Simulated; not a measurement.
# CH₅BrGe: one molecule under many settings

Aim: run CH₅BrGe under a spread of inputs, and see what each costs and gives.

Method: the settings change from run to run; program: unnamed code, Gaussian basis.

### 1 The geometry

The geometry comes from an earlier relaxation with PBE0-D4 in a triple-zeta def2 set; it is a stationary point, not always the lowest conformer.

SMILES `[GeH3][CH2]Br`, 8 atoms, charge 0, spin multiplicity 1.

Atoms are counted from 1 here; the program's logs count them from 0.

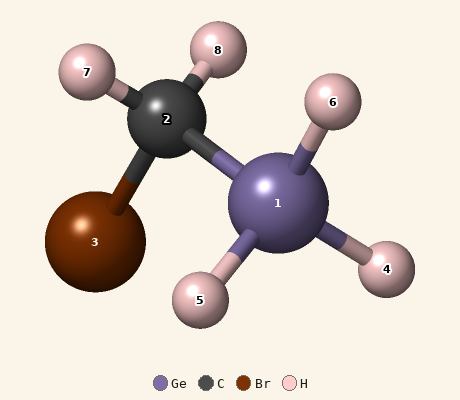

The geometry (germanium purple, carbon dark grey, bromine brown, hydrogen pink); atoms are numbered from 1 in the order of the file.

As a file:

```xyz
8
CH5BrGe
Ge   -0.5687    0.6259   -0.4927
C     0.4994   -0.5633    0.6467
Br    1.6873   -1.6578   -0.4310
H    -1.4055   -0.2248   -1.4563
H     0.3747    1.5473   -1.2758
H    -1.4959    1.4658    0.4057
H     1.1291   -0.0024    1.3342
H    -0.1282   -1.2478    1.2134
```

### 2 wB97X-V/def2-SVP

Options: high accuracy, the search for lower states set to light.

Contents of in.yaml:

```yaml
crystal:
  periodic: [false, false, false]
  atoms:
    - {symbol: Ge, position_ang: [-0.568749, 0.625859, -0.492719]}
    - {symbol: C, position_ang: [0.499424, -0.563269, 0.646663]}
    - {symbol: Br, position_ang: [1.687275, -1.657766, -0.430982]}
    - {symbol: H, position_ang: [-1.405459, -0.224764, -1.456328]}
    - {symbol: H, position_ang: [0.374711, 1.547250, -1.275786]}
    - {symbol: H, position_ang: [-1.495864, 1.465840, 0.405725]}
    - {symbol: H, position_ang: [1.129058, -0.002446, 1.334227]}
    - {symbol: H, position_ang: [-0.128196, -1.247805, 1.213401]}
basis:
  gaussian: {orbitals: def2-SVP}
hamiltonian: {xc: {name: wB97X-V}}
accuracy: high
scf: {lower_state_search: light}
```

On the command line:

```
$ dft run in.yaml --threads 4 --pin off --events-out ev --progress --plain --max-ram 10444MiB
```

Standard output:

```text
Functional definition: wB97X-V
  name "wB97X-V"
  cite "Mardirossian & Head-Gordon, Phys. Chem. Chem. Phys. 16, 9904 (2014) doi:10.1039/C3CP54374A"
  cite "Becke, J. Chem. Phys. 107, 8554 (1997) doi:10.1063/1.475007"
  cite "Vydrov & Van Voorhis, J. Chem. Phys. 133, 244103 (2010) doi:10.1063/1.3521275"
  parameter omega = 0.3/bohr
  parameter cx = 0.167
  parameter cx1 = 0.603
  parameter cx2 = 1.194
  parameter css0 = 0.556
  parameter css1 = -0.257
  parameter cos0 = 1.219
  parameter cos1 = -1.850
  parameter b = 6.0
  parameter c = 0.01
  exchange = spin_sum(e_x_unif_sr(omega)*poly(b97_u_x, 1 - cx, cx1, cx2)) + cx*exact_x_sr(omega) + exact_x_lr(omega)
  correlation = spin_sum(e_c_pw_same_spin*poly(b97_u_same, css0, css1))
      + integral(e_c_pw_opposite_spin*poly(b97_u_opposite, cos0, cos1)) + vv10(b, c)
2169 factors; integrals over basis functions are off by at most 9.9e-9 eV
364 factors; integrals over basis functions are off by at most 2.1e-9 eV
mean field evaluation 1: about -127653.6968 eV, gradient 2.1e1 eV
mean field evaluation 2: about -127654.1389 eV, gradient 1.6e1 eV
mean field evaluation 4: about -127654.5301 eV, gradient 4.0e-1 eV
mean field evaluation 8: about -127654.6130 eV, gradient 5.9e-2 eV
mean field evaluation 16: about -127654.6130 eV, gradient 8.8e-6 eV
mean field -127654.61304815 eV, -4691.2205021151 hartree, gradient 2.4e-8 eV, S^2 0.000000; 0 other end points of the search recorded, 0 dependent functions left out
reference -127654.61304799 eV, -4691.2205021093 hartree; 39, 39 occupied and 64, 64 virtual orbitals, 2169 factors
Total energy: -127654.61304799 eV, -4691.2205021093 hartree
```

Run time: 18 s. Hardware: 4 threads of Arm Neoverse V2, shared host; peak memory 0.67 GiB.

### 3 RPBE/6-31G*

Options: unrestricted orbitals, D4 dispersion, relativity set to none, the search for lower states set to off.

Edit in.yaml of step 2 so:

```diff
@@ -12,5 +12,6 @@
 basis:
-  gaussian: {orbitals: def2-SVP}
-hamiltonian: {xc: {name: wB97X-V}}
-accuracy: high
-scf: {lower_state_search: light}
+  gaussian: {orbitals: "6-31G*"}
+magnetization: {spin_polarized: true, initial_magnetization: 0}
+hamiltonian: {xc: {name: RPBE}, dispersion: d4, pseudopotentials: {relativity: none}}
+scf: {lower_state_search: off}
+output: {forces: true}
```

Launched as before.

Standard output, shortened:

```text
Functional definition: RPBE
  name "RPBE"
  cite "Hammer, Hansen & Nørskov, Phys. Rev. B 59, 7413 (1999) doi:10.1103/PhysRevB.59.7413"
  cite "Perdew, Burke & Ernzerhof, Phys. Rev. Lett. 77, 3865 (1996) doi:10.1103/PhysRevLett.77.3865"
[...]
1108 factors; their error is unknown
[...]
mean field -127660.16839254 eV, -4691.4246572560 hartree, gradient 2.9e-6 eV, S^2 0.000000; 0 other end points of the search recorded, 0 dependent functions left out
[...]
reference -127660.16842923 eV, -4691.4246586041 hartree; 39, 39 occupied and 56, 56 virtual orbitals, 1108 factors
Total energy: -127660.71046494 eV, -4691.4445780489 hartree
Atom 0 at    -0.568749     0.625859    -0.492719 Å, force    -0.049601     0.054132    -0.041923 eV/Å
Atom 1 at     0.499424    -0.563269     0.646663 Å, force    -0.119858     0.110822     0.105304 eV/Å
Atom 2 at     1.687275    -1.657766    -0.430982 Å, force     0.409667    -0.376322    -0.377490 eV/Å
Atom 3 at    -1.405459    -0.224764    -1.456328 Å, force    -0.157336    -0.155386    -0.180143 eV/Å
Atom 4 at     0.374711     1.547250    -1.275786 Å, force     0.172884     0.172766    -0.147161 eV/Å
Atom 5 at    -1.495864     1.465840     0.405725 Å, force    -0.185258     0.168994     0.172726 eV/Å
Atom 6 at     1.129058    -0.002446     1.334227 Å, force     0.179900     0.225823     0.255227 eV/Å
Atom 7 at    -0.128196    -1.247805     1.213401 Å, force    -0.250399    -0.200828     0.213459 eV/Å
Dipole moment:    -0.200877     0.179812     0.235617 e Å
Checks for a lower state left out: stability, starts, cluster_reference, orbital_swaps, neighbouring_geometries, increment
```

Run time: 0.8 s. Hardware: 4 threads of Arm Neoverse V2, shared host.

Largest force 0.672 eV/Å, dipole 1.72 D, ⟨S²⟩ 0.000.

### 4 r2SCANh/STO-3G

This run has atoms shaken by 0.08 Å, a grid of angular degree 47, finite nuclei, relativity set to scalar.

Contents of in.yaml:

```yaml
crystal:
  periodic: [false, false, false]
  atoms:
    - {symbol: Ge, position_ang: [-0.675856, 0.583350, -0.483688]}
    - {symbol: C, position_ang: [0.507113, -0.446021, 0.526665]}
    - {symbol: Br, position_ang: [1.723090, -1.501633, -0.557380]}
    - {symbol: H, position_ang: [-1.408278, -0.339548, -1.404876]}
    - {symbol: H, position_ang: [0.476409, 1.491831, -1.352661]}
    - {symbol: H, position_ang: [-1.558847, 1.359155, 0.476773]}
    - {symbol: H, position_ang: [1.124381, -0.096973, 1.435155]}
    - {symbol: H, position_ang: [-0.104694, -1.242530, 1.237264]}
basis:
  gaussian: {orbitals: STO-3G, final_grid: {core_spheres: 20, valence_spheres: 16, degree: 47}, nuclear_model: gaussian}
hamiltonian: {xc: {name: r2SCANh}, pseudopotentials: {relativity: scalar}}
output: {forces: true}
```

The command is unchanged.

Standard output, shortened:

```text
Functional definition: r2SCANh
  name "r2SCANh"
  cite "Bursch, Neugebauer, Ehlert & Grimme, J. Chem. Phys. 156, 134105 (2022) doi:10.1063/5.0086040"
  cite "Furness, Kaplan, Ning, Perdew & Sun, J. Phys. Chem. Lett. 11, 8208 (2020) doi:10.1021/acs.jpclett.0c02405"
  cite "Furness, Kaplan, Ning, Perdew & Sun, J. Phys. Chem. Lett. 11, 9248 (2020) doi:10.1021/acs.jpclett.0c03077"
  parent r2scan
[...]
501 factors; integrals over basis functions are off by at most 2.7e-5 eV
[...]
mean field -127378.34594758 eV, -4681.0678734297 hartree, gradient 7.6e-6 eV, S^2 0.000000; 0 other end points of the search recorded, 0 dependent functions left out
[...]
reference -127378.34595316 eV, -4681.0678736346 hartree; 39, 39 occupied and 7, 7 virtual orbitals, 501 factors
Total energy: -127378.34595316 eV, -4681.0678736346 hartree
Relativity: scalar
Atom 0 at    -0.675856     0.583350    -0.483688 Å, force     1.619038     1.741494    -0.973163 eV/Å
Atom 1 at     0.507113    -0.446021     0.526665 Å, force    -1.415954    -2.978935     4.720368 eV/Å
Atom 2 at     1.723090    -1.501633    -0.557380 Å, force     0.182460    -0.159043    -0.177361 eV/Å
Atom 3 at    -1.408278    -0.339548    -1.404876 Å, force     0.820541     1.219702     1.131045 eV/Å
Atom 4 at     0.476409     1.491831    -1.352661 Å, force    -2.931586    -1.626869     1.727030 eV/Å
Atom 5 at    -1.558847     1.359155     0.476773 Å, force     1.173721    -0.895692    -1.561832 eV/Å
Atom 6 at     1.124381    -0.096973     1.435155 Å, force    -0.657158     0.933734    -2.136186 eV/Å
Atom 7 at    -0.104694    -1.242530     1.237264 Å, force     1.208938     1.765609    -2.729902 eV/Å
Dipole moment:    -0.333324     0.224128     0.173412 e Å
```

Wall time 1.1 s (4 threads of Arm Neoverse V2, shared host).

Largest force 5.759 eV/Å, dipole 2.10 D.

### 5 RPBE/cc-pVTZ-DK

Options: D4 dispersion, relativity set to scalar.

Contents of in.yaml:

```yaml
crystal:
  periodic: [false, false, false]
  atoms:
    - {symbol: Ge, position_ang: [-0.568749, 0.625859, -0.492719]}
    - {symbol: C, position_ang: [0.499424, -0.563269, 0.646663]}
    - {symbol: Br, position_ang: [1.687275, -1.657766, -0.430982]}
    - {symbol: H, position_ang: [-1.405459, -0.224764, -1.456328]}
    - {symbol: H, position_ang: [0.374711, 1.547250, -1.275786]}
    - {symbol: H, position_ang: [-1.495864, 1.465840, 0.405725]}
    - {symbol: H, position_ang: [1.129058, -0.002446, 1.334227]}
    - {symbol: H, position_ang: [-0.128196, -1.247805, 1.213401]}
basis:
  gaussian: {orbitals: cc-pVTZ-DK}
hamiltonian: {xc: {name: RPBE}, dispersion: d4, pseudopotentials: {relativity: scalar}}
output: {forces: true}
```

Launched as before.

Standard output, shortened:

```text
Functional definition: RPBE
  name "RPBE"
  cite "Hammer, Hansen & Nørskov, Phys. Rev. B 59, 7413 (1999) doi:10.1103/PhysRevB.59.7413"
  cite "Perdew, Burke & Ernzerhof, Phys. Rev. Lett. 77, 3865 (1996) doi:10.1103/PhysRevLett.77.3865"
[...]
1215 factors; their error is unknown
[...]
mean field -129147.04264038 eV, -4746.0662780246 hartree, gradient 6.8e-5 eV, S^2 0.000000; 0 other end points of the search recorded, 0 dependent functions left out
[...]
reference -129147.04267879 eV, -4746.0662794358 hartree; 39, 39 occupied and 147, 147 virtual orbitals, 1215 factors
Total energy: -129147.58471449 eV, -4746.0861988806 hartree
Relativity: scalar
Atom 0 at    -0.568749     0.625859    -0.492719 Å, force    -0.100941     0.111888    -0.102928 eV/Å
Atom 1 at     0.499424    -0.563269     0.646663 Å, force    -0.119152     0.104665     0.161370 eV/Å
Atom 2 at     1.687275    -1.657766    -0.430982 Å, force     0.308572    -0.284227    -0.275178 eV/Å
Atom 3 at    -1.405459    -0.224764    -1.456328 Å, force    -0.042651    -0.041864    -0.053099 eV/Å
Atom 4 at     0.374711     1.547250    -1.275786 Å, force     0.047102     0.047009    -0.044511 eV/Å
Atom 5 at    -1.495864     1.465840     0.405725 Å, force    -0.063375     0.058423     0.056104 eV/Å
Atom 6 at     1.129058    -0.002446     1.334227 Å, force     0.122150     0.137893     0.142492 eV/Å
Atom 7 at    -0.128196    -1.247805     1.213401 Å, force    -0.151706    -0.133787     0.115749 eV/Å
Dipole moment:    -0.170291     0.150973     0.214653 e Å
```

Wall time 1.8 s (4 threads of Arm Neoverse V2, shared host).

Largest force 0.502 eV/Å, dipole 1.50 D.

(Continued in part 2 of 2.)
